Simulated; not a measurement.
# CaMn₂Bi₂: which moments are parallel?

CaMn₂Bi₂ in the trigonal space group P3̄m1. Collinear spins, PBE. Red arrows stand for moments up, blue ones for moments down; the arrows' direction in space is only a way to draw them. Other atoms are drawn small. Thin lines mark a cell that repeats in the calculation.

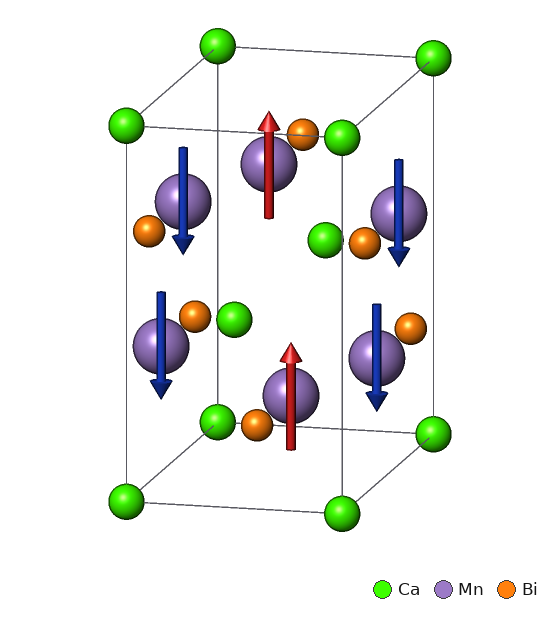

The Mn atoms carry 4.09 μB each, as the program attributes them to the atoms. Counted once each, as many moments point up as down, so the order is antiferromagnetic; the picture shows some atoms more than once. Seen from any one Mn atom, of the 3 Mn at 3.26 Å, 1 is parallel and 2 antiparallel; of the 6 Mn at 4.63 Å, 2 are parallel and 4 antiparallel; all three Mn at 5.66 Å are parallel. Whether this order is the lowest in energy takes runs of other orders to tell.

Measured cost: 14 s on 4 threads of Intel Xeon Platinum 8488C (Sapphire Rapids), shared host (SCF, PBE, spin-polarised, CaMn2Bi2, 10 atoms, k-mesh 8×4×4, cutoff 420 eV).
